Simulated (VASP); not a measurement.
# A VASP study of HfSiO4 (Hafnon) (LDA): structure first, properties next, part 3 of 6

How well does LDA reproduce what experiment finds for HfSiO4 (Hafnon)? The cell is relaxed first, and properties follow on it. The start is a cell from a database of measured crystal structures.

VASP 6.6.1; LDA; plane waves and PAW (Hf_pv, Si, O).

So far, gap on the k-mesh (eV): step 2 (relaxing cell and atoms (LDA)) 5.42. The relaxed cell has a = 6.506, c = 5.919 Å (conventional setting).

## (5) Bands along the symmetry lines (LDA)

Levels along the symmetry lines show where the bands peak and cross; KPOINTS_OPT computes them in the converged potential.

INCAR

```
SYSTEM = HfSiO4
PREC = Accurate
ENCUT = 520
EDIFF = 1E-06
NELM = 100
ISMEAR = 0
SIGMA = 0.05
LREAL = .FALSE.
ALGO = Normal
GGA = CA
NBANDS = 66
LASPH = .TRUE.
LORBIT = 11
LWAVE = .FALSE.
LCHARG = .FALSE.
KPAR = 8
```

POSCAR

```
HfSiO4
1.0
   -3.2529913096      3.2529913096      2.9596192933
    3.2529913096     -3.2529913096      2.9596192933
    3.2529913096      3.2529913096     -2.9596192933
Hf Si O
2 2 8
Direct
    0.7500000000      0.2500000000      0.5000000000
    0.0000000000      0.0000000000      0.0000000000
    0.2500000000      0.7500000000      0.5000000000
    0.5000000000      0.5000000000      0.0000000000
    0.1320285051      0.3175371699      0.8144913352
    0.0675371699      0.7530458347      0.6855086648
    0.5030458347      0.3175371699      0.1855086648
    0.0675371699      0.3820285051      0.3144913352
    0.6179714949      0.9324628301      0.6855086648
    0.6824628301      0.8679714949      0.1855086648
    0.2469541653      0.9324628301      0.3144913352
    0.6824628301      0.4969541653      0.8144913352
```

KPOINTS

```
Automatic mesh
0
Gamma
5 5 5
0 0 0
```

KPOINTS_OPT

```
Line mode
12
Line-mode
Reciprocal
  0.00000000   0.00000000   0.00000000 GAMMA
  0.00000000   0.00000000   0.50000000 X

  0.00000000   0.00000000   0.50000000 X
 -0.50000000   0.50000000   0.50000000 M

 -0.50000000   0.50000000   0.50000000 M
  0.00000000   0.00000000   0.00000000 GAMMA

  0.00000000   0.00000000   0.00000000 GAMMA
  0.45694069   0.45694069  -0.45694069 Z

  0.45694069   0.45694069  -0.45694069 Z
  0.25000000   0.25000000   0.25000000 P

  0.25000000   0.25000000   0.25000000 P
  0.00000000   0.50000000   0.00000000 N

  0.00000000   0.50000000   0.00000000 N
 -0.45694069   0.54305931   0.45694069 Z1

 -0.45694069   0.54305931   0.45694069 Z1
 -0.50000000   0.50000000   0.50000000 M

  0.00000000   0.00000000   0.50000000 X
  0.25000000   0.25000000   0.25000000 P
```

PAW data sets: Hf_pv, Si and O (LDA family, release 64).

Launch:

```
> mpirun -np 8 vasp_std
```

Output:

```text
[... set-up lines as in an earlier step ...]
 entering main loop
       N       E                     dE             d eps       ncg     rms          rms(c)
DAV:   1     0.388007016685E+03    0.38801E+03   -0.40295E+04  2376   0.113E+03
DAV:   2    -0.110671518516E+03   -0.49868E+03   -0.47712E+03  2762   0.304E+02
DAV:   3    -0.135692090644E+03   -0.25021E+02   -0.24842E+02  2908   0.617E+01
DAV:   4    -0.135904650040E+03   -0.21256E+00   -0.21244E+00  2736   0.614E+00
DAV:   5    -0.135907038456E+03   -0.23884E-02   -0.23881E-02  2976   0.608E-01    0.810E+01
DAV:   6    -0.119403150405E+03    0.16504E+02   -0.37143E+01  2584   0.281E+01    0.618E+01
DAV:   7    -0.119184769945E+03    0.21838E+00   -0.34480E+00  2914   0.642E+00    0.422E+01
DAV:   8    -0.119147914918E+03    0.36855E-01   -0.68095E-01  2734   0.370E+00    0.146E+01
DAV:   9    -0.119067427939E+03    0.80487E-01   -0.25414E-01  2636   0.217E+00    0.394E+00
DAV:  10    -0.119065872513E+03    0.15554E-02   -0.11260E-02  2766   0.471E-01    0.376E-01
DAV:  11    -0.119065844067E+03    0.28445E-04   -0.75967E-04  2640   0.113E-01    0.609E-01
DAV:  12    -0.119065810957E+03    0.33110E-04   -0.92146E-05  2834   0.386E-02    0.324E-01
DAV:  13    -0.119065810197E+03    0.75970E-06   -0.33997E-05  2596   0.254E-02    0.468E-02
DAV:  14    -0.119065809765E+03    0.43246E-06   -0.11838E-06  1806   0.528E-03
   1 F= -.11906581E+03 E0= -.11906581E+03  d E =-.548553E-19
 Start KPOINTS_OPT (optional k-point list driver)
k-point batch [1-18\108]
       N       E                     dE             ncg
DAV:   1    -0.255006583887E+03   -0.20645E+05     2376
DAV:   2    -0.874010553338E+04   -0.84851E+04     2804
DAV:   3    -0.919168602595E+04   -0.45158E+03     2928
DAV:   4    -0.919611406707E+04   -0.44280E+01     2928
DAV:   5    -0.919616273199E+04   -0.48665E-01     2774
DAV:   6    -0.919616348837E+04   -0.75638E-03     2824
DAV:   7    -0.919616350556E+04   -0.17193E-04     2642
DAV:   8    -0.919616350603E+04   -0.47119E-06     2164
[...]
k-point batch [91-108\108]
       N       E                     dE             ncg
DAV:   1    -0.300337072624E+03   -0.35069E+05     2376
DAV:   2    -0.878508822410E+04   -0.84848E+04     2770
DAV:   3    -0.922670318994E+04   -0.44161E+03     2944
DAV:   4    -0.923100324084E+04   -0.43001E+01     2936
DAV:   5    -0.923105077603E+04   -0.47535E-01     2702
DAV:   6    -0.923105151466E+04   -0.73863E-03     2804
DAV:   7    -0.923105153144E+04   -0.16785E-04     2560
DAV:   8    -0.923105153192E+04   -0.47094E-06     2120
```

Elapsed: 1.8 min, on 8 MPI ranks of Intel Xeon Platinum 8259CL at 2.50GHz (Skylake/Cascade Lake), shared host; peak memory 3.1 GiB; 14 min of CPU time.

From OUTCAR (step 5):

```text
   k-points           NKPTS =     18   k-points in BZ     NKDIM =     18   number of bands    NBANDS=     66

   NELECT =      76.0000    total number of electrons

 E-fermi :   3.6198

 k-point     2 :       0.2000   -0.0000    0.0000
  band No.  band energies     occupation
    ...
     34       2.4200      2.00000
     35       2.6228      2.00000
     36       2.7498      2.00000
     37       2.9227      2.00000
     38       3.2389      2.00000
     39       9.0976      0.00000
     40       9.3867      0.00000
     41       9.6070      0.00000
     42       9.8661      0.00000
     43      10.1559      0.00000
    ...

  Total        0.1056853      0.1056853      0.0449436      0.0000000      0.0000000      0.0000000
  in kB        1.3516479      1.3516479      0.5748004      0.0000000      0.0000000      0.0000000
  external PRESSURE =       1.0926987 kB  Pullay stress =       0.0000000 kB

 POSITION                                       TOTAL-FORCE (eV/Angst)
 -----------------------------------------------------------------------------------
      0.00000      3.25299      1.47981        -0.000000     -0.000000      0.000000
      0.00000      0.00000      0.00000        -0.000000     -0.000000     -0.000000
      3.25299      0.00000      1.47981        -0.000000     -0.000000      0.000000
      0.00000      0.00000      2.95962        -0.000000     -0.000000      0.000000
      3.25299      2.04608     -1.08004         0.000000     -0.002803     -0.006856
      4.45991     -0.00000      0.39977         0.002803      0.000000     -0.006856
     -0.00000      1.20692      1.87958         0.000000      0.002803     -0.006856
      2.04608      0.00000      0.39977        -0.002803     -0.000000     -0.006856
      3.25299      1.20692      2.55985         0.000000      0.002803      0.006856
      1.20692      0.00000      4.03966         0.002803     -0.000000      0.006856
      3.25299     -1.20692      2.55985        -0.000000     -0.002803      0.006856
      2.04608      3.25299      1.08004        -0.002803     -0.000000      0.006856
 -----------------------------------------------------------------------------------
    total drift:                                0.000000      0.000000     -0.000000

  FREE ENERGIE OF THE ION-ELECTRON SYSTEM (eV)
  ---------------------------------------------------
  free  energy   TOTEN  =      -119.0658097647 eV

  energy  without entropy=     -119.0658097647  energy(sigma->0) =     -119.06580976

[... 11 parts as in an earlier step ...]

[... 5 further parts left out ...]
```

Spin-orbit coupling is off here; with elements this heavy it splits and shifts levels by tenths of an eV or more.

This step gave:

| Quantity | Value |
| --- | --- |
| bands | 66 |
| pressure | 0.1093 GPa |
| least gap on mesh and path | 5.409 eV |
| least direct gap on mesh and path | 5.822 eV |
| valence top at k | 0.04154, 0.04154, -0.04154 |
| conduction bottom at k | 0.2688, 0.2688, 0.1857 |
| least direct gap at k | 0.1591, 0.3409, 0.1591 |

The electronic bands at the labelled points (eV, zero at the valence-band top; v1 is the highest filled band, c1 the lowest empty one):

```tsv
point	v4	v3	v2	v1	c1	c2	c3	c4
Γ	-0.58	-0.55	-0.55	0.00	5.86	6.20	6.20	6.34
X	-0.97	-0.97	-0.65	-0.65	5.42	5.42	6.62	6.62
M	-1.15	-1.15	-0.84	-0.84	6.41	6.41	6.75	6.75
Γ	-0.58	-0.55	-0.55	0.00	5.86	6.20	6.20	6.34
Z	-1.07	-1.07	-0.81	-0.81	6.32	6.50	6.64	6.89
P	-1.16	-1.16	-0.53	-0.53	5.43	5.43	6.93	6.93
N	-0.98	-0.87	-0.28	-0.17	5.73	5.89	6.72	6.92
Z1	-1.07	-1.07	-0.81	-0.81	6.32	6.50	6.64	6.89
M	-1.15	-1.15	-0.84	-0.84	6.41	6.41	6.75	6.75
jump to X	-0.97	-0.97	-0.65	-0.65	5.42	5.42	6.62	6.62
P	-1.16	-1.16	-0.53	-0.53	5.43	5.43	6.93	6.93
```

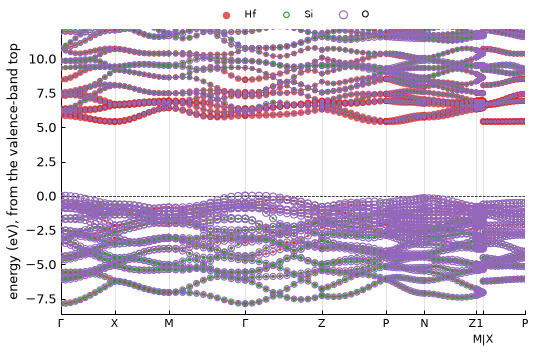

Electronic bands along the path; dots are coloured as in the legend, and their area grows with the weight.

The path finds the gap of the mesh within 0.02 eV, so the mesh comes close to both band edges.

## (6) Total and projected DOS (LDA)

Here the states are counted by energy and projected on the atoms. The mesh is finer than in the run before.

INCAR, as its differences from that of step 5:

```diff
@@ -5,3 +5,3 @@
 NELM = 100
-ISMEAR = 0
+ISMEAR = -5
 SIGMA = 0.05
@@ -16 +16,2 @@
 KPAR = 8
+NEDOS = 2001
```

POSCAR is that of step 5.

KPOINTS

```
Automatic mesh
0
Gamma
8 8 8
0 0 0
```

Launch:

```
> mpirun -np 8 vasp_std
```

Output:

```text
[... set-up lines as in an earlier step ...]
 entering main loop
       N       E                     dE             d eps       ncg     rms          rms(c)
DAV:   1     0.383386211746E+03    0.38339E+03   -0.40327E+04  7788   0.113E+03
DAV:   2    -0.111342547197E+03   -0.49473E+03   -0.47441E+03  9100   0.304E+02
DAV:   3    -0.135698228418E+03   -0.24356E+02   -0.24184E+02  9580   0.607E+01
DAV:   4    -0.135904658865E+03   -0.20643E+00   -0.20632E+00  9096   0.604E+00
DAV:   5    -0.135906997562E+03   -0.23387E-02   -0.23385E-02  9776   0.601E-01    0.810E+01
DAV:   6    -0.119396815041E+03    0.16510E+02   -0.37254E+01  8480   0.281E+01    0.618E+01
DAV:   7    -0.119185073401E+03    0.21174E+00   -0.35112E+00  9380   0.644E+00    0.422E+01
DAV:   8    -0.119148760035E+03    0.36313E-01   -0.69031E-01  8912   0.372E+00    0.146E+01
DAV:   9    -0.119067474690E+03    0.81285E-01   -0.26051E-01  8628   0.219E+00    0.393E+00
DAV:  10    -0.119065839079E+03    0.16356E-02   -0.11298E-02  9070   0.476E-01    0.381E-01
DAV:  11    -0.119065817354E+03    0.21725E-04   -0.77029E-04  8616   0.114E-01    0.615E-01
DAV:  12    -0.119065782190E+03    0.35163E-04   -0.92938E-05  9264   0.390E-02    0.326E-01
DAV:  13    -0.119065781319E+03    0.87159E-06   -0.36201E-05  8548   0.261E-02    0.495E-02
DAV:  14    -0.119065780841E+03    0.47762E-06   -0.12445E-06  5978   0.539E-03
   1 F= -.11906578E+03 E0= -.11906578E+03  d E =0.000000E+00
```

Elapsed: 66 s, on 8 MPI ranks; peak memory 4 GiB.

OUTCAR, selected parts (step 6):

```text
   k-points           NKPTS =     59   k-points in BZ     NKDIM =     59   number of bands    NBANDS=     66

   NELECT =      76.0000    total number of electrons

 E-fermi :   3.3406

 k-point     1 :       0.0000    0.0000    0.0000
  band No.  band energies     occupation
    ...
     34       2.6897      2.00000
     35       2.7408      2.00000
     36       2.7719      2.00000
     37       2.7719      2.00000
     38       3.3200      2.00000
     39       9.1841      0.00000
     40       9.5230      0.00000
     41       9.5243      0.00000
     42       9.6641      0.00000
     43       9.6641      0.00000
    ...

  Total        0.1058149      0.1058149      0.0454871      0.0000000      0.0000000      0.0000000
  in kB        1.3533046      1.3533046      0.5817508      0.0000000      0.0000000      0.0000000
  external PRESSURE =       1.0961200 kB  Pullay stress =       0.0000000 kB

 POSITION                                       TOTAL-FORCE (eV/Angst)
 -----------------------------------------------------------------------------------
      0.00000      3.25299      1.47981         0.000000     -0.000000     -0.000000
      0.00000      0.00000      0.00000         0.000000     -0.000000     -0.000000
      3.25299      0.00000      1.47981         0.000000     -0.000000     -0.000000
      0.00000      0.00000      2.95962         0.000000     -0.000000     -0.000000
      3.25299      2.04608     -1.08004        -0.000000     -0.002764     -0.006832
      4.45991     -0.00000      0.39977         0.002764     -0.000000     -0.006832
     -0.00000      1.20692      1.87958         0.000000      0.002764     -0.006832
      2.04608      0.00000      0.39977        -0.002764     -0.000000     -0.006832
      3.25299      1.20692      2.55985         0.000000      0.002764      0.006832
      1.20692      0.00000      4.03966         0.002764     -0.000000      0.006832
      3.25299     -1.20692      2.55985         0.000000     -0.002764      0.006832
      2.04608      3.25299      1.08004        -0.002764     -0.000000      0.006832
 -----------------------------------------------------------------------------------
    total drift:                                0.000000      0.000000     -0.000000

  FREE ENERGIE OF THE ION-ELECTRON SYSTEM (eV)
  ---------------------------------------------------
  free  energy   TOTEN  =      -119.0657808412 eV

  energy  without entropy=     -119.0657808412  energy(sigma->0) =     -119.06578084

[... 8 parts as in an earlier step ...]

[... 8 further parts left out ...]
```

This step gave:

| Quantity | Value |
| --- | --- |
| irreducible k-points | 59 |
| Fermi energy | 3.341 eV |
| pressure | 0.1096 GPa |
| valence top at k | 0, 0, 0 |
| conduction bottom at k | 0.5, 0.5, 0 |
| least direct gap at k | 0.25, 0.25, 0.125 |
| gap on the k-mesh | 5.417 eV |
| least direct gap on the k-mesh | 5.816 eV |

The density of states has structure finer than the step of the table below, so its rows give means over 1 eV, whole bins alone (the curve runs from -12.0 to 7.37 eV). Peaks (eV: height): total -2.9: 12.0, -2.3: 12.4, -1.0: 16.1, 6.9: 11.0; O p -2.9: 7.05, -2.3: 7.72, -1.9: 6.26, -1.0: 11.2; Hf d -2.9: 1.03, 5.7: 5.77, 6.9: 7.03; Si p -5.4: 0.776, -5.2: 0.726, -4.6: 0.786, -3.1: 0.598; Hf p -4.6: 0.426, -3.6: 0.433, -2.9: 0.353, -2.3: 0.348.

States under -12.0 eV and over 7.4 eV are left out. Density of states against energy, zero at the valence-band top; means over each step; 7 of 8 lines; values in states/eV/cell:

```tsv
energy (eV)	total	O p	Hf d	Si p	Hf p	O s	Hf s
-9	0	0	0	0	0	0	0
-8	0.0999	0.0439	0.00533	6.5e-4	6.7e-4	0.00428	0.00624
-7	2.09	0.955	0.164	0.0373	0.0382	0.109	0.0655
-6	3.05	1.47	0.193	0.146	0.0856	0.153	0.108
-5	6.67	3.43	0.484	0.570	0.244	0.129	0.136
-4	6.43	3.41	0.435	0.301	0.252	0.0955	0.0624
-3	7.61	4.45	0.588	0.295	0.240	0.0767	0.0659
-2	8.63	5.48	0.516	0.129	0.265	0.0495	0.0504
-1	11.2	7.75	0.289	0.0393	0.224	0.0261	0.0145
0	2.33	1.72	0.0235	0.00352	0.0457	0.00254	0.00118
1	0	0	0	0	0	0	0
2	0	0	0	0	0	0	0
3	0	0	0	0	0	0	0
4	0	0	0	0	0	0	0
5	0.321	0.0181	0.207	0.00759	0.00102	0.00298	1.7e-4
6	4.56	0.395	2.94	0.0690	0.0104	0.0720	0.00344
```

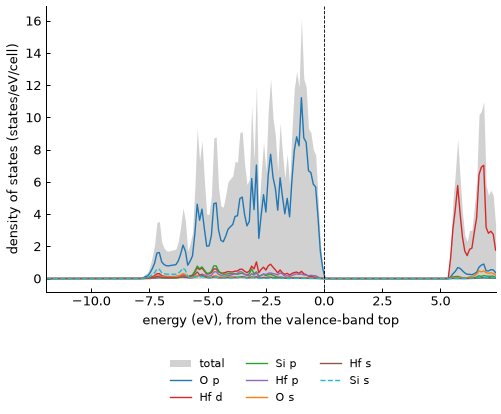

Density of states, plotted against energy.

The gap on this mesh is 5.42 eV. In the top eV of the valence band the largest shares in the PAW spheres are O p 72 %; in the lowest eV of the conduction band, Hf d 64 % and O p 9 %. The rest lies in smaller channels or between the spheres.

[end of part 3 of 6]

[Lines on the potential files, build, host, timing and source positions are cut from VASP's logs without a mark.]

[Logs are printed without paths, hosts, clocks, repeated set-up lines and the standing remarks that a program may print on its own settings, such as how far it seeks lower states.]

[Hosts, paths, dates, database ids (printed as entryN), source tags and the programs' standing remarks are cut or masked in the printed files.]

[A measured line is paired with the nearest computed mode of its activity, which favours agreement.]

[In band tables of VASP the shares of atoms and orbitals are scaled to a sum of 1 inside the atoms' spheres.]
